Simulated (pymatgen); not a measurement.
# Li₂Mn₃CuO₈: powder lines when the lattice is scaled

Li₂Mn₃CuO₈, trigonal, space group R3̄m (No. 166), with a = 5.872 Å and c = 14.686 Å (computed by DFT). Kinematic patterns for Mo Kα radiation (0.7107 Å), computed for this cell and for copies with all axes scaled by +1.0 % and +2.0 %.

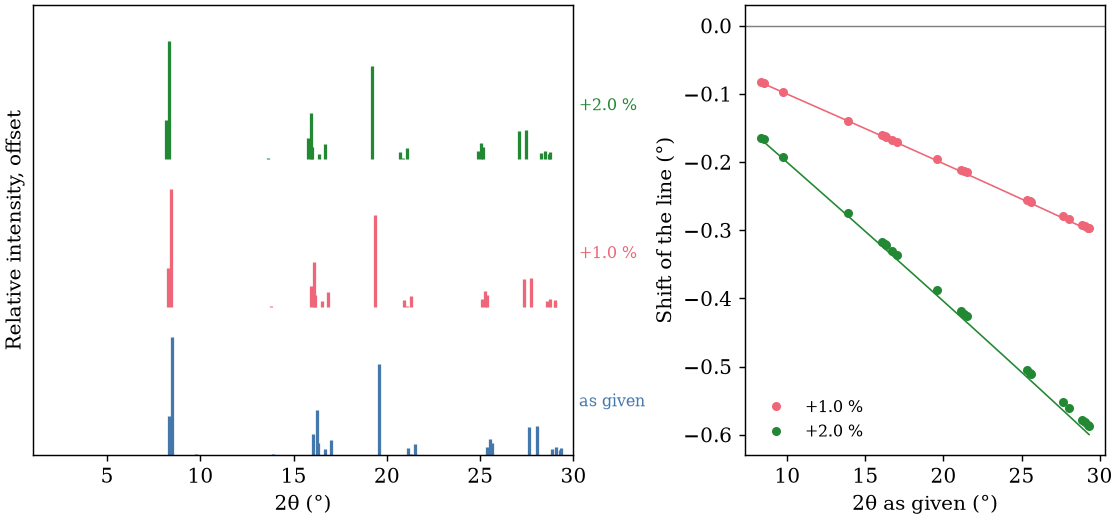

When every axis grows by 2.0 %, (003) at 8.33° moves by −0.16° and (131) at 29.33° by −0.59°. Differentiating Bragg's law gives Δ(2θ) = −2 tan θ · Δd/d (the curves on the right), so the same strain shifts lines at high angles most. That's why lattice constants are best taken from them. Whether Li₂Mn₃CuO₈ takes this structure at room conditions isn't tested here.

Measured cost of the runs behind these results (pymatgen, X-ray powder pattern, Li2Mn3CuO8): 2 runs, 2.1 s each, on 1 thread of Arm Neoverse N1, shared host.
